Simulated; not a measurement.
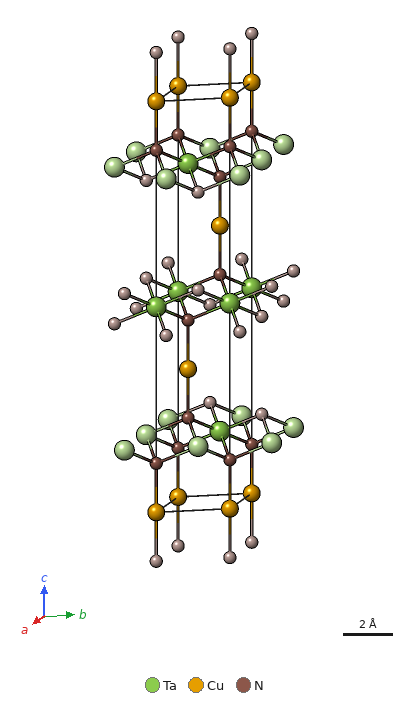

**Figure 1.** The structure (ball-and-stick view of the cell 3 times as large as that of the calculation, set on its symmetry axes, seen slightly off an axis; neighbours outside the cell are drawn fainter). An atom can appear more than once, as a periodic image.

**Single-point calculation, with input and output: TaCuN2**

The run: single-point calculation of TaCuN2 (R-3m, 4 atoms in the cell). Method and program: DFT PBE, scalar-relativistic, plane waves, PAW, spin-polarised.

The structure derives from an entry of the Crystallography Open Database.

The input
```yaml
crystal:
  lattice:
    - [1.5680006827, 0.9052856163, 5.8126690525]
    - [-1.5680006827, 0.9052856163, 5.8126690525]
    - [0.0, -1.8105712325, 5.8126690525]
  atoms:
    - { symbol: Ta, position: [0.5, 0.5, 0.5], spin: 1.0 }
    - { symbol: Cu, position: [0.0, 0.0, 0.0], spin: 1.0 }
    - { symbol: "N", position: [0.119, 0.119, 0.119] }
    - { symbol: "N", position: [0.881, 0.881, 0.881] }
basis:
  ecutwfc: 420
  ecutrho_ratio: 4
kpoints:
  mp_grid: { grid: [8, 8, 8] }
hamiltonian:
  xc: pbe
scf:
  occupations: { method: gaussian, width: 0.05 }
output:
  forces: true
  stress: true
  eigenvalues: true
  populations: true
magnetization:
  spin_polarized: true
```

Run as:
```bash
dft run input.yaml --threads 4 --pin off --max-ram 8192MiB --backend cpu --events-out ev --progress --plain --runs-dir out
```

What the program printed
```
basis.fft_grid_basis auto: the FFT boxes are laid along the combinations [[1, 0, -1], [0, 1, -1], [0, 0, 1]] of the cell's own vectors, 3.136, 3.136 and 6.088 Å long. The dense box has 24×24×45 points. Along the cell's own vectors, as sized, it would have 45×45×45, 3.52 times as many. Of the 12 symmetry operations that the crystal satisfies within crystal.symmetry.tolerance (time reversal apart; of a slab, those that keep its plane) the dense box along the cell's own vectors carries 12, and the one as laid loses 8 of those. basis.fft_grid_basis: typed keeps the cell's own vectors: state it where this run's energies or levels are differenced outside the engine with another run's, or held beside a run that keeps those vectors.
Engine: dft, aarch64-unknown-linux-gnu
Pseudopotentials: kind: paw
Pseudopotential: Ta, paw, valence charge 13, recommended cutoff 420 eV (normal), Ta.paw
Pseudopotential: Cu, paw, valence charge 19, recommended cutoff 420 eV (normal), Cu.paw
Pseudopotential: N, paw, valence charge 5, recommended cutoff 420 eV (normal), N.paw
Functional definition: PBE
  parameter kappa = 0.804
  parameter beta = 0.06672455060314922
  exchange = pbe_x(kappa = kappa, mu = beta*pi^2/3)
  correlation = pbe_c(beta = beta)
Crystal: 4 atoms, lattice volume = 49.506 Å³
Basis set: ecut = 420 eV, 973 PW (Γ), FFT grids on a1−a3, a2−a3, a3, exchange–correlation on 48×48×90 points (8 copies of the dense FFT grid, shifted against one another)
Bands: 27, of which v1, the nominal top of the filled ones, is band 21 counted from 1 (20 counted from 0)
Symmetry: 12 space group operations
Space group: R-3m (ITA 166), of the structure as read, at distance tolerance 3.7e-5 Å
Magnetic group: BNS 166.97 (UNI 1327), of the structure as read, at distance tolerance 3.7e-5 Å
k-points: 65 of 512
Non-local potential: Ta, projectors of the file, l = 0: 3, l = 1: 2, l = 2: 2, l = 3: 1
Non-local potential: Cu, projectors of the file, l = 0: 3, l = 1: 2, l = 2: 3, l = 3: 1
Non-local potential: N, projectors of the file, l = 0: 2, l = 1: 2, l = 2: 1
PAW form: soft (Blöchl's): semilocal exchange-correlation on the pseudo side does not see the compensation charge
PAW one-centre angular grid: Ta, 590 points (default); XC on 64 Gauss nodes
PAW one-centre angular grid: Cu, 590 points (default); XC on 64 Gauss nodes
PAW one-centre angular grid: N, 110 points (default); XC on 64 Gauss nodes
Initial density: superposition of atomic densities (chi_scale 0.1, normalization cell, long waves kept (reshape's long-wave potential 0.09 eV rms))
Starting moments: Σ|m| = 2 μB on 2 of 4 sites
Initial wavefunctions: pseudopotential atomic-orbital guess
Functional: x = pbe(κ = 0.804, μ = 0.2195149727645171), c = pbe(β = 0.06672455060314922)
SCF iter   1: F=—  HF=-17328.560898 eV  |F-HF|=—  |Δ(HF+E_count)|=         —  Δρ=9.83e-2 (↑9.83e-2 ↓7.94e-2)  dr2=1.48e1  dr2_m=3.20e-1  M=0.019 μB ∫|m|=0.442 μB  β_m=0.30  ethr=3.10e-3  ⟨swp⟩=5.9  Hψ=13912  notcnv=0
Mixer restart at iter 1: flushing history
preconditioner: auto → none  [insulator: Δε(μ)=0.058 eV  Ē_g=9.486 eV  σ=0.050 eV  W_gap=0.59  n_scr=16 (ndim 8)  ℏωp=26.9 eV  f_vac=0.000  D(μ)=0.33/eV (n_scr^D=2)  ε∞_Penn≈9.0]
SCF iter   2: F=—  HF=-17327.398335 eV  |F-HF|=—  |Δ(HF+E_count)|=    1.16e0  Δρ=6.48e-2 (↑6.48e-2 ↓6.15e-2)  dr2=6.14e0  dr2_m=1.26e-1  M=0.005 μB ∫|m|=0.286 μB  β_m=0.25  ethr=3.10e-3  ⟨swp⟩=3.0  Hψ=8722  notcnv=0  defer=186
preconditioner: auto → Kerker (q_TF=auto, 2.655 Å⁻¹)  [metal: Δε(μ)=0.042 eV  Ē_g=10.354 eV  σ=0.050 eV  W_gap=0.44  n_scr=16 (ndim 8)  ℏωp=26.9 eV  f_vac=0.000  D(μ)=0.19/eV (n_scr^D=0)]
spin=Collinear: Kerker preconditioning applied to the charge; magnetization (m = ρ↑ − ρ↓) channel mixes plain (no charge-response kernel on spin).
SCF iter   3: F=—  HF=-17326.077093 eV  |F-HF|=—  |Δ(HF+E_count)|=    1.32e0  Δρ=2.74e-2 (↑2.74e-2 ↓2.61e-2)  dr2=7.50e-1  dr2_m=9.38e-2  M=0.000 μB ∫|m|=0.276 μB  β_m=0.48  ethr=3.10e-3  ⟨swp⟩=2.3  Hψ=7316  notcnv=0  defer=207
SCF iter   4: F=—  HF=-17325.970402 eV  |F-HF|=—  |Δ(HF+E_count)|=   1.07e-1  Δρ=1.74e-2 (↑1.42e-2 ↓1.74e-2)  dr2=2.21e-1  dr2_m=7.24e-3  M=0.000 μB ∫|m|=0.140 μB  β_m=0.55  ethr=1.79e-3  ⟨swp⟩=2.0  Hψ=5955  notcnv=0  defer=218
SCF iter   5: F=—  HF=-17325.993798 eV  |F-HF|=—  |Δ(HF+E_count)|=   2.34e-2  Δρ=6.11e-3 (↑6.11e-3 ↓4.85e-3)  dr2=5.22e-2  dr2_m=3.39e-3  M=0.000 μB ∫|m|=0.089 μB  β_m=0.62  ethr=5.27e-4  ⟨swp⟩=2.0  Hψ=5061  notcnv=0  defer=218
SCF iter   6: F=—  HF=-17325.995955 eV  |F-HF|=—  |Δ(HF+E_count)|=   2.16e-3  Δρ=3.94e-3 (↑1.95e-3 ↓3.94e-3)  dr2=1.07e-2  dr2_m=9.66e-4  M=0.000 μB ∫|m|=0.044 μB  β_m=0.81  ethr=1.24e-4  ⟨swp⟩=2.0  Hψ=5559  notcnv=0  defer=218
SCF iter   7: F=—  HF=-17325.998691 eV  |F-HF|=—  |Δ(HF+E_count)|=   2.74e-3  Δρ=1.11e-3 (↑6.22e-4 ↓1.11e-3)  dr2=1.52e-3  dr2_m=7.70e-5  M=0.000 μB ∫|m|=0.013 μB  β_m=0.90  ethr=2.54e-5  ⟨swp⟩=1.6  Hψ=4046  notcnv=0  defer=218
SCF iter   8: F=—  HF=-17325.998975 eV  |F-HF|=—  |Δ(HF+E_count)|=   2.83e-4  Δρ=3.52e-4 (↑3.52e-4 ↓3.13e-4)  dr2=3.02e-4  dr2_m=1.71e-6  M=0.000 μB ∫|m|=0.002 μB  β_m=0.86  ethr=3.63e-6  ⟨swp⟩=1.9  Hψ=4736  notcnv=0  defer=218
SCF iter   9: F=—  HF=-17325.998953 eV  |F-HF|=—  |Δ(HF+E_count)|=   2.17e-5  Δρ=8.73e-5 (↑6.36e-5 ↓8.73e-5)  dr2=9.19e-6  dr2_m=1.13e-7  M=0.000 μB ∫|m|=0.000 μB  β_m=0.93  ethr=7.18e-7  ⟨swp⟩=2.1  Hψ=4401  notcnv=0  defer=218
SCF iter  10: F=—  HF=-17325.999024 eV  |F-HF|=—  |Δ(HF+E_count)|=   7.13e-5  Δρ=2.01e-5 (↑2.01e-5 ↓1.31e-5)  dr2=4.79e-7  dr2_m=1.17e-8  M=0.000 μB ∫|m|=0.000 μB  β_m=0.96  ethr=2.19e-8  ⟨swp⟩=2.2  Hψ=4717  notcnv=0  defer=218
SCF iter  11: F=—  HF=-17325.999024 eV  |F-HF|=—  |Δ(HF+E_count)|=   3.97e-8  Δρ=2.78e-6 (↑2.78e-6 ↓2.57e-6)  dr2=1.09e-8  dr2_m=7.26e-11  M=0.000 μB ∫|m|=0.000 μB  β_m=0.98  ethr=1.14e-9  ⟨swp⟩=2.0  Hψ=4591  notcnv=0  defer=218
SCF iter  12: F=-17325.999024 eV  HF=-17325.999024 eV  |F-HF|=1.20e-9  |Δ(HF+E_count)|=   1.68e-9  Δρ=1.34e-6 (↑1.34e-6 ↓1.03e-6)  dr2=2.30e-9  dr2_m=2.51e-11  M=0.000 μB ∫|m|=0.000 μB  ethr=2.60e-11  ⟨swp⟩=7.9  Hψ=13699  notcnv=0
SCF 1 converged in 12 iterations: F = -17325.999024 eV  dr2 = 2.30e-9
  greatest PAW one-centre occupation: 1.000 electrons in one spin orbital (limit 2), on the Cu atom at site 1 (counted from 0), in its partial waves of l = 0
```

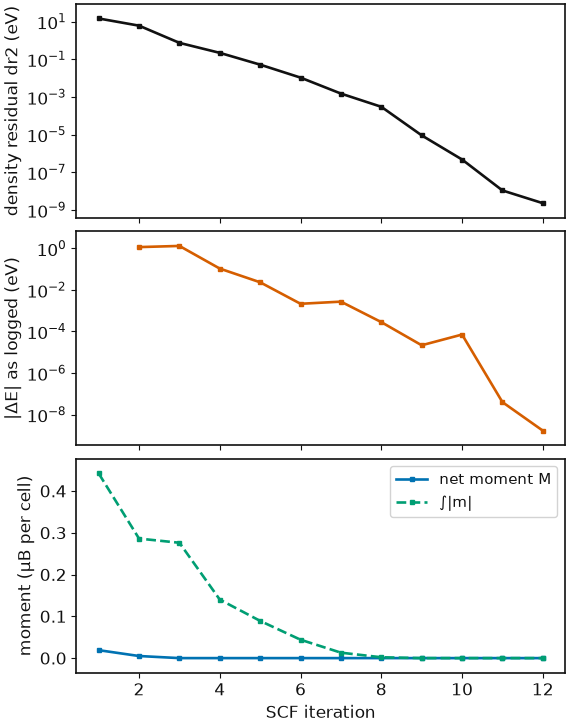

**Figure 2.** Convergence of the self-consistent field: density residual dr2, size of the energy change and magnetic moment against the SCF iteration. The residual falls at every step. The net moment stays at 0.0 μB per cell, and ∫|m| falls to zero.

```
WARN: the starting moments were not kept: the SCF closed with an absolute magnetisation of 6.9e-6 μB, where they sum to 2 μB in size (2 sites). That is at most 0.1 of that sum. Measured as dr2_m measures the in/out step, that magnetisation stands 1.0e-11 eV from none, at or under the dr2_threshold of 1.0e-7 eV: it is no larger than a step whose dr2_m would equal this threshold. The system may hold no moment; this SCF shows only that its start led to no more than that. To try another start: raise the starting moments (crystal.atoms[].spin, magnetization.per_species, magnetization.initial_magnetization, or on a non-collinear deck that types none of these the spinor_matrix: blocks that start its atoms; where the total moment is fixed, keep their sum and leave initial_magnetization as it is; typed ones take the place of any that the run laid by itself, positive ones on a crystal's lanthanoids without a Hubbard term where scf.initial_density.shell_occupations: [] is typed) or, if the notice of its spin-set hold's release reads "site moments contracting" or "site moments show no strong build", lengthen the hold (scf.mixing.spin_hold: { on: { confirm: 4 } }). Each may lead to a state that holds a moment. A second SCF, from the converged charge density, with the starting moments and any scf.initial_density.shell_occupations laid on it anew, would have followed, and was not run: the deck does not ask for one (magnetization.retry_lost_moments is false, the default). To let it run, set magnetization.retry_lost_moments: true and run the deck again, where that key's refused combinations let it; where memory then withholds it, that run's warning says so.
SCF converged after 12 iterations
Magnetization: 0.0000 μB (21.0000 up, 21.0000 down)
Absolute magnetization: 0.0000 μB (∫|ρ↑−ρ↓|, with the PAW one-centre terms)
Spin contamination: 0.0000 ħ² per cell (⟨S²⟩ above its minimum at these occupations)
Per-site moments (μB) at R_I (Å): [(4.997031549521868e-7, 0.8218052962867011), (-9.77239738460317e-7, 0.8559881763437809), (-1.1419204593342045e-6, 0.8218052962867011), (-1.1419204593142389e-6, 0.8218052962867013)]
Free energy (F): -17325.999024 eV
Harris-Foulkes:  -17325.999024 eV  (|F-HF|=1.20e-9)
Internal energy: -17325.999024 eV  (E = F + TS)
E sigma→0 (E₀):  -17325.999024 eV
Fermi energy:    13.325908 eV
--- Per-component energies (eV) ---
  E_band       = -568.265981
  E_kinetic    = 935.117123
  E_local      = -6069.356364  (includes V_loc(G=0)·N_el)
  E_nonlocal   = 505.313621
  E_hartree    = 2574.913955
  E_xc         = -428.244365
  E_vxc        = -472.257638  (∫ρ·V_xc dr)
  E_paw        = -10322.181925  (= ΣΔE_a)
  E_vpaw       = -616.907040  (= ΣTr[D̂ρ^β])
  E_aug_tail   = 0.000530  (compensation charges beyond the density's cutoff)
  E_ewald      = -4521.561600
  E_smearing   = -0.000000  (= −TS)
  E_closure    = 0.000000  (closes the sum)
  Σ components = -17325.999024   (vs F -17325.999024, Δ=0.00e0)
--- Forces (eV/Å), atoms counted from 1 ---
  atom   1  Ta     0.00000000     0.00000000    -0.00000000
  atom   2  Cu    -0.00000000     0.00000000    -0.00000000
  atom   3  N      0.00000000    -0.00000000    -6.57076959
  atom   4  N     -0.00000000     0.00000000     6.57076959
  max |Σ_I F_I| component: 1.78e-15 eV/Å
--- Stress (GPa, compression-positive) ---
       31.836896       0.000000       0.000000
        0.000000      31.836896      -0.000000
        0.000000      -0.000000       9.308548
  P = ⅓ Tr σ = 24.3274 GPa (243.274 kbar)
--- Band table (eV; the first three rows and the last of 130) ---
  k-point 0 ↑: bands = ["-98.8964", "-56.3955", "-56.2305", "-56.2305", "-55.3289", "-22.0520", "-21.7328", "-21.7328", "-3.9333", "0.1364", "5.6895", "6.3213", "6.3213", "9.6735", "10.4243", "10.9599", "10.9599", "11.1955", "11.1955", "12.3857", "12.3857", "14.2556", "14.5497", "14.5497", "17.3517", "20.7208", "23.2049"]
  k-point 1 ↑: bands = ["-98.8964", "-56.3954", "-56.2313", "-56.2307", "-55.3231", "-22.0341", "-21.8524", "-21.7576", "-3.5554", "-0.2061", "5.9755", "6.4334", "6.6143", "9.6962", "10.6800", "10.9295", "11.0129", "11.1692", "11.1765", "11.5008", "11.7512", "14.3878", "15.1277", "15.3540", "17.4460", "20.3145", "23.1184"]
  k-point 2 ↑: bands = ["-98.8963", "-56.3952", "-56.2334", "-56.2313", "-55.3091", "-22.1313", "-21.9891", "-21.8169", "-2.6499", "-0.8342", "6.5360", "6.8288", "7.3405", "9.0163", "10.3651", "10.6864", "10.8674", "11.1222", "11.1950", "11.3951", "11.9383", "14.7774", "15.6303", "16.3775", "17.1550", "19.7691", "22.1821"]
  k-point 64 ↓: bands = ["-98.8964", "-56.3955", "-56.2305", "-56.2305", "-55.3289", "-22.0524", "-21.7328", "-21.7328", "-3.8715", "-0.0963", "6.3514", "6.3514", "6.8170", "8.4235", "9.9923", "10.8210", "10.8210", "10.9693", "10.9693", "12.8392", "12.8392", "14.5124", "14.5124", "15.5359", "16.9824", "20.4682", "22.4305"]
--- Löwdin populations: 4 sites ---
  site symbol       q [e]    m [muB]
     0     Ta     11.6604     0.0000
     1     Cu     18.4744     0.0000
     2      N      5.8468    -0.0000
     3      N      5.8468    -0.0000
  spilling = 0.004087 (of n_electrons = 42.000000)
```

File populations.tsv
```
# site	symbol	l	j	q_up	q_dn
# orbitals = lowdin
# n_electrons = 42.000000
# spilling = 0.004087
0	Ta	0_5S	-	0.972172	0.972172
0	Ta	0_6S	-	0.266828	0.266827
0	Ta	1_5P	-	2.987734	2.987734
0	Ta	2_5D	-	1.603453	1.603452
1	Cu	0_3S	-	0.998935	0.998935
1	Cu	0_4S	-	0.373839	0.373838
1	Cu	1_3P	-	2.999436	2.999436
1	Cu	2_3D	-	4.864995	4.864996
2	N	0_2S	-	0.765249	0.765249
2	N	1_2P	-	2.158142	2.158143
3	N	0_2S	-	0.765249	0.765249
3	N	1_2P	-	2.158142	2.158143
```

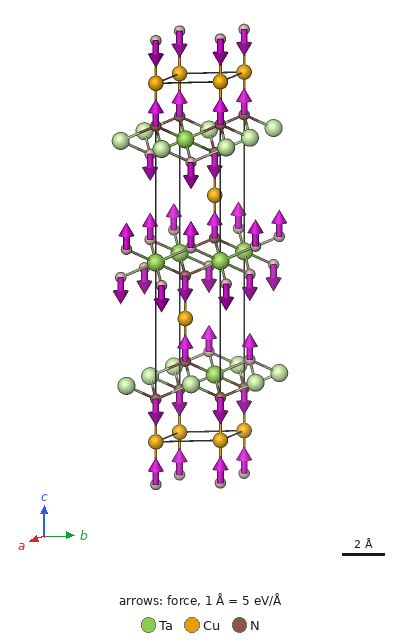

**Figure 3.** Forces on the atoms as pink arrows (ball-and-stick view of the cell 3 times as large as that of the calculation, set on its symmetry axes, seen slightly off an axis; neighbours outside the cell are drawn fainter). The largest act on N3, N4 (6.57 eV/Å). Atoms are counted from 1 in the order of the input and aren't labelled in the picture. The geometry is not a stationary point of this energy.

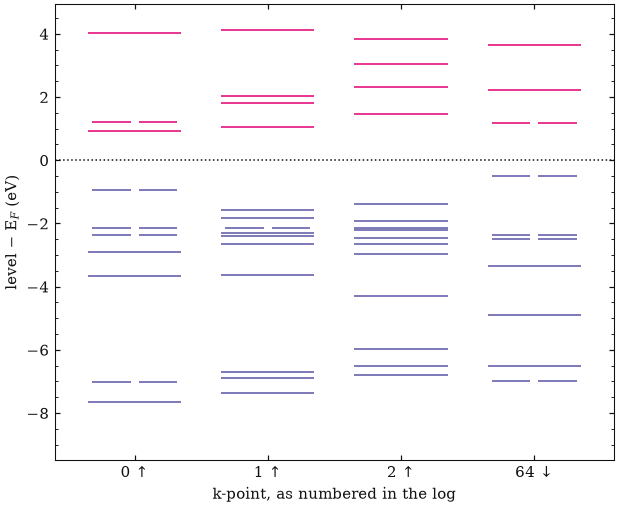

**Figure 4.** Kohn–Sham levels near the Fermi level (dotted) at the few k-points that the log prints; levels within 0.02 eV of each other stand side by side. Among these points the highest filled and lowest empty levels are 1.42 eV apart; the gap on the full mesh, 0.98 eV, has an edge at a point that isn't printed.

Key numbers

- outcome: converged
- space group (tolerance 0.01 Å): R-3m (166)
- electrons treated: 42
- free energy: −17325.9990 eV
- Fermi energy: 13.326 eV
- gap on the k-point mesh: 0.98 eV
- net moment of the cell: 0.00 μB
- integrated absolute moment: 0.00 μB
- pressure: 24.33 GPa
- largest force (length of the vector): 6.571 eV/Å
- hardware: 4 threads of Arm Neoverse V1, 24 GiB of memory available, shared host
- wall time: 4.3 s (CPU time 16 s)
- peak memory: 0.46 GiB

Notes

The program warns: some starting moments were not kept. Spin–orbit coupling is left out, which matters for Ta.
